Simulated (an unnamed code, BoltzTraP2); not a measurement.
## Band extrema and thermoelectric coefficients of CsH

Wanted: the gap, valleys, effective masses and constant-relaxation-time transport of CsH.

Method: DFT PBEsol, scalar-relativistic, plane waves, PAW, in the unnamed code.

The database entry behind the starting cell differs from later determinations by our own check (0.1 to 0.3 % short, probably kX units), so it need not match the best structure at ambient conditions.

## Step 1: The starting structure

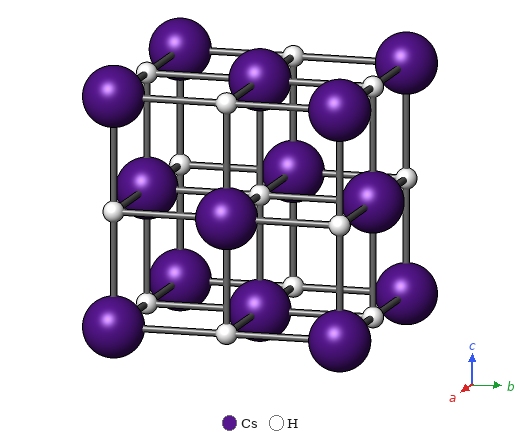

The starting structure, seen slightly off an axis (caesium purple, hydrogen white). This picture shows the conventional cell, with its axes. Some periodic images of atoms are drawn too.

## Step 2: A first look on a coarse mesh

A cheap first run: it tells metal from semiconductor and sets the mesh and the occupations of what follows.

Contents of input.yaml:

```yaml
crystal:
  lattice:
    - [0.0, 3.188, 3.188]
    - [3.188, 0.0, 3.188]
    - [3.188, 3.188, 0.0]
  atoms:
    - { symbol: Cs, position: [0.0, 0.0, 0.0] }
    - { symbol: H, position: [0.5, 0.5, 0.5] }
kpoints:
  mp_grid: { grid: [6, 6, 6] }
hamiltonian:
  xc: pbesol
scf:
  occupations: { method: gaussian, width: 0.05 }
output:
  forces: true
  stress: true
  eigenvalues: true
```

Started as:

```sh
> dft run input.yaml --threads 2 --pin off --max-ram 5120MiB --backend cpu --events-out ev --progress --plain --runs-dir out
```

Numbers of over 12 decimals in the logs are rounded to 6 here.

Log:

```text
Engine: dft, x86_64-unknown-linux-gnu
Pseudopotentials: kind: paw
Pseudopotential: Cs, paw, valence charge 9, recommended cutoff 420 eV (normal), Cs.paw
Pseudopotential: H, paw, valence charge 1, recommended cutoff 420 eV (normal), H.paw
Functional definition: PBEsol
  exchange = pbesol_x
  correlation = pbesol_c
Crystal: 2 atoms, lattice volume = 64.801 Å³
Basis set: ecut = 420 eV, 1243 PW (Γ), exchange–correlation on 64×64×64 points (8 copies of the dense FFT grid, shifted against one another)
Bands: 9, of which v1, the nominal top of the filled ones, is band 5 counted from 1 (4 counted from 0)
Symmetry: 48 space group operations
Space group: Fm-3m (ITA 225), of the structure as read, at distance tolerance 4.0e-5 Å
k-points: 16 of 216
Non-local potential: Cs, projectors of the file, l = 0: 3, l = 1: 2, l = 2: 2, l = 3: 2
Non-local potential: H, projectors of the file, l = 0: 2, l = 1: 1
PAW form: soft (Blöchl's): semilocal exchange-correlation on the pseudo side does not see the compensation charge
PAW frozen core: Cs, regenerated for the run's functional, and the local potential with it (the file was generated under x = pbe(κ = 0.804, μ = 0.219515), c = pbe(β = 0.066725))
PAW one-centre angular grid: Cs, 194 points (default); XC on 64 Gauss nodes
PAW one-centre angular grid: H, 110 points (default); XC on 64 Gauss nodes
Initial density: superposition of atomic densities (neutral atoms: chi_scale 0, normalization atom), corrected by the library's trained network
Initial wavefunctions: pseudopotential atomic-orbital guess
Functional: x = pbesol(κ = 0.804, μ = 0.123457), c = pbesol(β = 0.046)
SCF iter   1: F=—  HF=-5601.797598 eV  |F-HF|=—  |Δ(HF+E_count)|=         —  Δρ=4.34e-3  dr2=1.27e-2  ethr=1.77e-3  ⟨swp⟩=6.2  Hψ=1207  notcnv=0
preconditioner: auto → none  [insulator: Δε(μ)=2.025 eV  Ē_g=11.354 eV  σ=0.050 eV  W_gap=1.00  n_scr=14 (ndim 8)  ℏωp=13.0 eV  f_vac=0.018  D(μ)=0.00/eV (n_scr^D=0)  ε∞_Penn≈2.3]
SCF iter   2: F=—  HF=-5601.793539 eV  |F-HF|=—  |Δ(HF+E_count)|=   4.06e-3  Δρ=9.09e-4  dr2=4.63e-4  ethr=1.27e-4  ⟨swp⟩=1.9  Hψ=302  notcnv=0
SCF iter   3: F=—  HF=-5601.793481 eV  |F-HF|=—  |Δ(HF+E_count)|=   5.77e-5  Δρ=1.97e-4  dr2=1.79e-5  ethr=4.63e-6  ⟨swp⟩=1.9  Hψ=159  notcnv=0
SCF iter   4: F=—  HF=-5601.793487 eV  |F-HF|=—  |Δ(HF+E_count)|=   5.88e-6  Δρ=4.84e-5  dr2=8.05e-7  ethr=1.79e-7  ⟨swp⟩=2.1  Hψ=221  notcnv=0
iter 5 did not close the SCF: its close was put off for the readings that it lacked (scf_convergence_deferred on its scf_iter line)
SCF iter   5: F=-5601.793487 eV  HF=-5601.793487 eV  |F-HF|=1.32e-8  |Δ(HF+E_count)|=   4.22e-7  Δρ=6.38e-6  dr2=1.98e-8  ethr=8.05e-9  ⟨swp⟩=2.7  Hψ=222  notcnv=0
SCF iter   6: F=-5601.793487 eV  HF=-5601.793487 eV  |F-HF|=3.48e-10  |Δ(HF+E_count)|=   7.48e-9  Δρ=6.49e-7  dr2=2.36e-10  ethr=1.98e-10  ⟨swp⟩=2.2  Hψ=502  notcnv=0
SCF 1 converged in 6 iterations: F = -5601.793487 eV  dr2 = 2.36e-10
  greatest PAW one-centre occupation: 0.927 electrons in one spin orbital (limit 2), on the Cs atom at site 0 (counted from 0), in its partial waves of l = 0
SCF converged after 6 iterations
Free energy (F): -5601.793487 eV
Harris-Foulkes:  -5601.793487 eV  (|F-HF|=3.48e-10)
Internal energy: -5601.793487 eV  (E = F + TS)
E sigma→0 (E₀):  -5601.793487 eV
Fermi energy:    4.305877 eV
--- Per-component energies (eV) ---
  E_band       = -61.114302
  E_kinetic    = 154.916297
  E_local      = -265.802114  (includes V_loc(G=0)·N_el)
  E_nonlocal   = 32.392129
  E_hartree    = 88.541290
  E_xc         = -181.415954
  E_vxc        = -137.490224  (∫ρ·V_xc dr)
  E_paw        = -4983.883518  (= ΣΔE_a)
  E_vpaw       = -22.212079  (= ΣTr[D̂ρ^β])
  E_aug_tail   = -0.001048  (compensation charges beyond the density's cutoff)
  E_ewald      = -446.684729
  E_core_change = 0.144160  (= ΣΔE_core)
  E_smearing   = -0.000000  (= −TS)
  E_closure    = -0.000000  (closes the sum)
  Σ components = -5601.793487   (vs F -5601.793487, Δ=0.00e0)
--- Forces (eV/Å), atoms counted from 1 ---
  atom   1  Cs    -0.00000000     0.00000000    -0.00000000
  atom   2  H      0.00000000     0.00000000     0.00000000
  max |Σ_I F_I| component: 8.38e-31 eV/Å
--- Stress (GPa, compression-positive) ---
       -0.522660      -0.000000      -0.000000
        0.000000      -0.522660       0.000000
       -0.000000       0.000000      -0.522660
  P = ⅓ Tr σ = -0.5227 GPa (-5.227 kbar)
--- Band table (eV; the first three rows and the last of 16) ---
  k-point 0: bands = ["-18.2119", "-4.6491", "-4.6491", "-4.6491", "1.4557", "8.3717", "8.3717", "8.3717", "9.0464"]
  k-point 1: bands = ["-18.1926", "-4.8882", "-4.6731", "-4.6731", "1.8692", "7.4919", "8.5090", "8.5090", "8.8395"]
  k-point 2: bands = ["-18.1535", "-5.3086", "-4.7202", "-4.7202", "2.7191", "6.0755", "8.1550", "8.1550", "9.3934"]
  k-point 15: bands = ["-18.1086", "-5.2668", "-5.0434", "-4.9577", "2.3762", "6.7782", "7.9357", "8.7304", "11.4836"]
```

Run time: 0.52 s. Hardware: 2 threads of Intel Xeon Platinum 8375C at 2.90GHz (Ice Lake), shared host; peak memory 0.35 GiB.

In the SCF lines HF is the Harris–Foulkes energy and dr2 the Hartree energy of the density residual, in eV; the loop may stop once dr2 is under the threshold and the program's other checks hold. Hψ counts applications of the Hamiltonian.

Numbers from this step:

```yaml
free_energy: -5601.7935 eV
pressure: -0.5227 GPa
energy_per_atom: -2800.8967 eV
volume_per_atom: 32.40 Å³
vbm_k: 0, 0, -0.5
cbm_k: 0, 0, -0.5
gap_on_the_ground_state_mesh: 2.146 eV
direct_gap_on_the_ground_state_mesh: 2.146 eV
```

The cell starts near rest (-0.5 GPa), and the mesh shows a gap of 2.15 eV.

## Step 3: The cell as tabulated

The cell keeps its given size, so that the results do not carry the functional's error in volume. Symmetry or small forces leave the ions in place.

input.yaml, the sections that differ from step 2:

```yaml
kpoints:
  mp_grid: { grid: [8, 8, 8] }
scf:
  occupations: { method: gaussian, width: 0.02 }
output:
  forces: true
  stress: true
  eigenvalues: true
  populations: true
  write_density: true
  write_potential: true
  elf: true
  volumetric_format: npy
# crystal, hamiltonian: as in step 2
```

Log:

```text
[...]
Crystal: 2 atoms, lattice volume = 64.801 Å³
Basis set: ecut = 420 eV, 1243 PW (Γ), exchange–correlation on 64×64×64 points (8 copies of the dense FFT grid, shifted against one another)
Bands: 9, of which v1, the nominal top of the filled ones, is band 5 counted from 1 (4 counted from 0)
Symmetry: 48 space group operations
[...]
k-points: 29 of 512
[...]
SCF iter   1: F=—  HF=-5601.797679 eV  |F-HF|=—  |Δ(HF+E_count)|=         —  Δρ=4.35e-3  dr2=1.28e-2  ethr=1.77e-3  ⟨swp⟩=6.7  Hψ=2223  notcnv=0
[...]
SCF iter   6: F=-5601.793542 eV  HF=-5601.793542 eV  |F-HF|=3.47e-10  |Δ(HF+E_count)|=   9.01e-9  Δρ=6.38e-7  dr2=2.60e-10  ethr=2.19e-10  ⟨swp⟩=5.9  Hψ=1349  notcnv=0
SCF 1 converged in 6 iterations: F = -5601.793542 eV  dr2 = 2.60e-10
[...]
SCF converged after 6 iterations
Free energy (F): -5601.793542 eV
[...]
Internal energy: -5601.793542 eV  (E = F + TS)
E sigma→0 (E₀):  -5601.793542 eV
Fermi energy:    4.305766 eV
[...]
--- Stress (GPa, compression-positive) ---
       -0.523244       0.000000       0.000000
        0.000000      -0.523244       0.000000
        0.000000      -0.000000      -0.523244
  P = ⅓ Tr σ = -0.5232 GPa (-5.232 kbar)
--- Band table (eV; the first three rows and the last of 29) ---
[...]
--- Löwdin populations: 2 sites ---
  site symbol       q [e]
     0     Cs      8.3250
     1      H      1.5931
  spilling = 0.008194 (of n_electrons = 10.000000)
```

Run time: 0.79 s. Hardware: 2 threads; peak memory 0.39 GiB; 1.4 s of CPU time.

This step gave:

```
pressure        : -0.5232 GPa
energy per atom : -2800.8968 eV
```

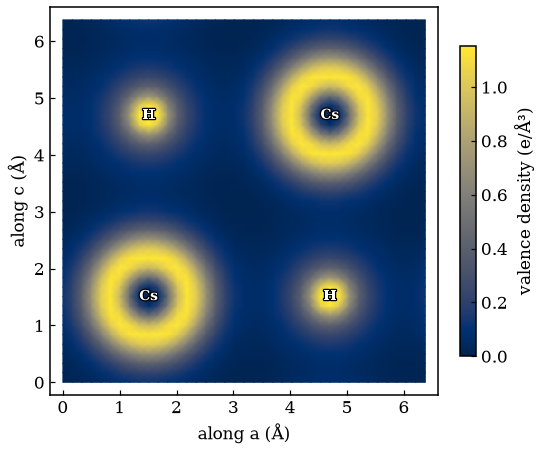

Valence density in the ac plane of the conventional cell at fractional y = 0.000, with atoms of Cs and H within 0.2 Å of it. It is the smooth field of the valence electrons, not physical close to the nuclei. The map starts off the cell's origin, so that atoms lie inside it.

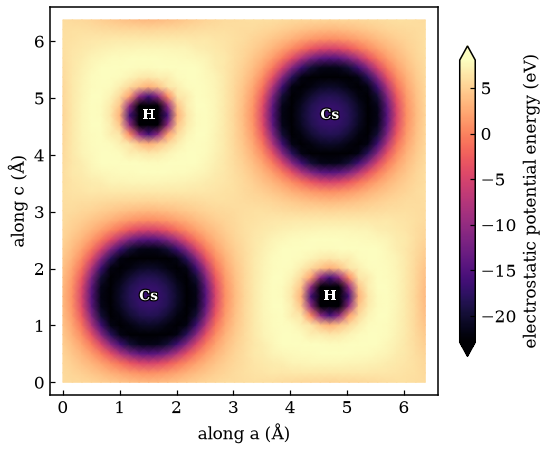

Electrostatic potential energy in the ac plane of the conventional cell at fractional y = 0.000, with atoms of Cs and H within 0.2 Å of it. With pseudopotentials it is smooth inside the atoms' cores, unlike the true potential. The map starts off the cell's origin, so that atoms lie inside it.

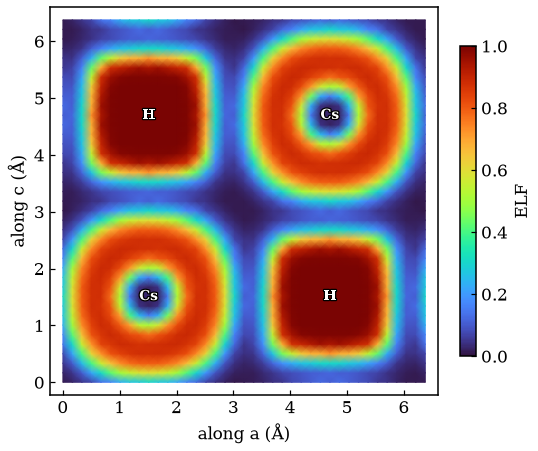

ELF in the ac plane of the conventional cell at fractional y = 0.000, with atoms of Cs and H within 0.2 Å of it. It is the smooth field of the valence electrons, not physical close to the nuclei. The map starts off the cell's origin, so that atoms lie inside it.

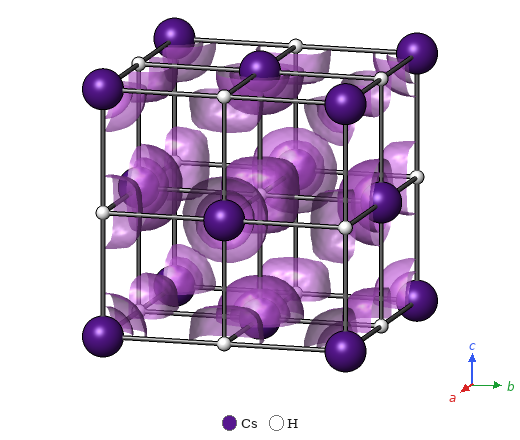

Surface of ELF = 0.85.

At this level the gap is 2.15 eV on the k-mesh of the self-consistent run, which can miss the band edges.

## Step 4: Bands over the whole zone

Transport needs the bands over the whole zone. They are solved at fixed density on 18×18×18 points, with empty bands.

input.yaml, the sections that differ from step 3:

```yaml
kpoints:
  mp_grid: { grid: [8, 8, 8] }
  band_path:
    path:
      - [[0.0, 0.0, 0.0], [0.5, 0.0, 0.5], [0.625, 0.25, 0.625]]
      - [[0.375, 0.375, 0.75], [0.0, 0.0, 0.0], [0.5, 0.5, 0.5], [0.5, 0.25, 0.75], [0.5, 0.0, 0.5]]
    npoints: 8
scf:
  occupations: { method: gaussian, width: 0.01 }
  n_extra_bands: 8
output:
  eigenvalues: true
  boltztrap: { nscf_kmesh: [18, 18, 18] }
checkpoint:
  read: start.run
  write: ck
  compress: false
  write_wavefunctions: false
  write_every: 100000
# crystal, hamiltonian: as in step 3
```

Log:

```text
Warning: checkpoint.read: basis.xc_grid differs: saved 2, current 1 (points along each axis for each point of the dense box; where the key is left out runs that use forces, runs that use the stress, dielectric runs by a finite field, finite-displacement phonons, runs of phonons.displacement_patterns under a GGA or a meta-GGA, phonons by method: dfpt, dielectric runs by the response, runs on support functions, runs on [...]
[...]
Crystal: 2 atoms, lattice volume = 64.801 Å³
Basis set: ecut = 420 eV, 1243 PW (Γ)
Bands: 13, of which v1, the nominal top of the filled ones, is band 5 counted from 1 (4 counted from 0)
Symmetry: 48 space group operations
[...]
k-points: 29 of 512
[...]
iter 1 solved again at ethr=8.64e-7 eV; its pass at ethr=3.10e-3 eV (dr2=8.64e-5 eV) is discarded
SCF iter   1: F=—  HF=-5601.793543 eV  |F-HF|=—  |Δ(HF+E_count)|=         —  Δρ=9.36e-7  dr2=2.53e-10  ethr=8.64e-7  ⟨swp⟩=3.2  Hψ=4050  notcnv=0
eigensolver tolerance schedule: the retry pair's looser diagonalisation over-reported the residual by 342104.83 of it (diagonalisation noise at an unbounded share of the residual, at the tolerance the schedule requests for it); recorded, not acted on — ethr = c·dr2/N_el stays at c = 1.0e-1
[...]
SCF iter   2: F=-5601.793543 eV  HF=-5601.793543 eV  |F-HF|=3.18e-11  |Δ(HF+E_count)|=   3.16e-8  Δρ=6.24e-7  dr2=2.83e-10  ethr=2.53e-12  ⟨swp⟩=5.3  Hψ=1589  notcnv=0
SCF 1 converged in 2 iterations: F = -5601.793543 eV  dr2 = 2.83e-10
[...]
NSCF: frozen V_eff on 50 k-points
[...]
SCF converged after 2 iterations
Free energy (F): -5601.793543 eV
[...]
Internal energy: -5601.793543 eV  (E = F + TS)
E sigma→0 (E₀):  -5601.793543 eV
Fermi energy:    4.305768 eV
[...]
--- Band table (eV; the first three rows and the last of 29) ---
  k-point 0: bands = [... 1 lower, -4.6491, -4.6491, -4.6491, 1.4556, 8.3716, 8.3716, 8.3716, 9.0462, ... 4 higher]
  k-point 1: bands = [... 1 lower, -4.7920, -4.6632, -4.6632, 1.6987, 7.8454, 8.4799, 8.4799, 8.8459, ... 4 higher]
  k-point 2: bands = [... 1 lower, -5.1065, -4.6968, -4.6968, 2.2830, 6.7461, 8.3918, 8.3918, 8.9993, ... 4 higher]
  k-point 28: bands = [... 1 lower, -5.1574, -5.1574, -4.9687, 2.4959, 7.3155, 7.3155, 8.3094, 11.5372, ... 4 higher]
```

It took 2.4 s on 2 threads; peak memory 0.37 GiB; 4.6 s of CPU time.

The electronic bands at the labelled points (eV, zero at the Fermi level of the run; v1 is the highest filled band, c1 the lowest empty one):

```tsv
point	v1	c1	c2	c3	c4
Γ	-2.85	4.07	4.07	4.07	4.74
X	-2.25	1.99	4.42	6.89	6.93
U	-1.85	2.27	3.66	5.08	5.52
jump to K	-1.85	2.27	3.66	5.08	5.52
Γ	-2.85	4.07	4.07	4.07	4.74
L	-1.07	1.07	3.60	3.60	5.98
W	-1.81	3.01	3.01	4.00	7.23
X	-2.25	1.99	4.42	6.89	6.93
```

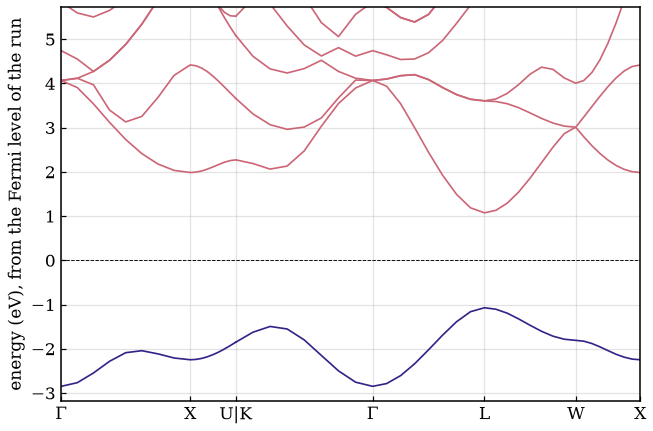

Electronic bands along the path; lines of filled and empty bands in two colours.

On this path the gap is direct, 2.15 eV, with the valence top at L and the conduction bottom at L.

## Step 5: Effective masses

The curvature is taken from levels at small steps around each extremum, in 13 directions and at two step lengths.

input.yaml, the sections that differ from step 4:

```yaml
kpoints:
  mp_grid: { grid: [8, 8, 8] }
output:
  eigenvalues: true
  eigenstates:
    kpoints:
      - [0.0, 0.0, -0.5]
      - [0.0, 0.004059088, -0.495940912]
      - [0.004059088, 0.0, -0.495940912]
      - [0.004059088, 0.004059088, -0.5]
      - [0.002870208, 0.002870208, -0.494259583]
      - [-0.002870208, 0.002870208, -0.5]
      - [0.002870208, 0.005740417, -0.497129792]
      - [-0.002870208, 0.0, -0.497129792]
      [... 151 more points cut here ...]
# crystal, hamiltonian, scf, checkpoint: as in step 4
```

Log:

```text
[...]
Crystal: 2 atoms, lattice volume = 64.801 Å³
Basis set: ecut = 420 eV, 1243 PW (Γ)
Bands: 13, of which v1, the nominal top of the filled ones, is band 5 counted from 1 (4 counted from 0)
Symmetry: 48 space group operations
[...]
k-points: 29 of 512
[...]
SCF iter   2: F=-5601.793543 eV  HF=-5601.793543 eV  |F-HF|=3.18e-11  |Δ(HF+E_count)|=   3.16e-8  Δρ=6.24e-7  dr2=2.83e-10  ethr=2.53e-12  ⟨swp⟩=5.3  Hψ=1589  notcnv=0
SCF 1 converged in 2 iterations: F = -5601.793543 eV  dr2 = 2.83e-10
[...]
SCF converged after 2 iterations
Free energy (F): -5601.793543 eV
[...]
Internal energy: -5601.793543 eV  (E = F + TS)
E sigma→0 (E₀):  -5601.793543 eV
Fermi energy:    4.305768 eV
[...]
--- Band table (eV; the first three rows and the last of 29) ---
  k-point 0: bands = [... 1 lower, -4.6491, -4.6491, -4.6491, 1.4556, 8.3716, 8.3716, 8.3716, 9.0462, ... 4 higher]
  k-point 1: bands = [... 1 lower, -4.7920, -4.6632, -4.6632, 1.6987, 7.8454, 8.4799, 8.4799, 8.8459, ... 4 higher]
  k-point 2: bands = [... 1 lower, -5.1065, -4.6968, -4.6968, 2.2830, 6.7461, 8.3918, 8.3918, 8.9993, ... 4 higher]
  k-point 28: bands = [... 1 lower, -5.1574, -5.1574, -4.9687, 2.4959, 7.3155, 7.3155, 8.3094, 11.5372, ... 4 higher]
```

Elapsed: 1.9 s, on 2 threads; peak memory 0.39 GiB.

This step gave:

```
gap                             : 2.146 eV
least direct gap at the extrema : 2.146 eV
```

Principal masses from central differences at 0.008 and 0.03 1/Å; none where several bands meet, where no mass tensor could be fitted or where the gap at the point is too small for a parabola. Band extrema:

```tsv
band	point	k1	k2	k3	valleys in the zone	degeneracy	E - E_VBM (eV)	direct gap there (eV)	m1 (m_e)	m2 (m_e)	m3 (m_e)	DOS mass of one valley (m_e)	conductivity mass (m_e)	non-parabolicity (1/eV)
conduction	L	0	0	-0.5	4	1	2.146	2.146	0.367	0.507	0.507	0.455	0.449	-
conduction	X	0	-0.5	-0.5	3	1	3.058	4.233	0.801	0.801	1.2	0.915	0.9	-
valence	L	0	0	-0.5	4	1	0	2.146	0.468	0.869	0.869	0.707	0.676	-
```

Cartesian directions of the cell. Directional masses, by row:

```tsv
band	point	branch from the edge	offset from the edge (eV)	m along 100 (m_e)	m along 010 (m_e)	m along 001 (m_e)	m along 110 (m_e)	m along 101 (m_e)	m along 011 (m_e)	m along 111 (m_e)
conduction	L	1	0	0.45	0.45	0.45	0.404	0.507	0.507	0.486
conduction	X	1	0	1.2	0.799	0.799	0.959	0.959	0.802	0.9
valence	L	1	0	0.679	0.679	0.679	0.553	0.868	0.868	0.793
```

The band alignment (eV, zero at the valence-band maximum):

```tsv
	energy (eV)
conduction L	2.15
conduction X	3.06
valence L	0.00
```

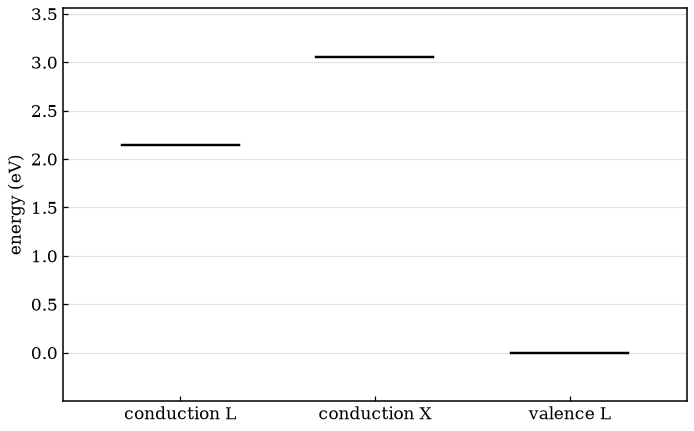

Band alignment.

The refined gap is 2.146 eV, within a few meV of the value on the ground-state mesh. Spin–orbit coupling is left out, and with these heavy atoms it can move the edges and change the masses.

[end of part 1 of 2]

[Launcher and loader lines and one remark on files are left out of these logs.]

[Logs are printed without paths, hosts, clocks, repeated set-up lines and the standing remarks that a program may print on its own settings, such as how far it seeks lower states.]

[Hosts, paths, dates, database ids (printed as entryN), source tags and the programs' standing remarks are cut or masked in the printed files.]
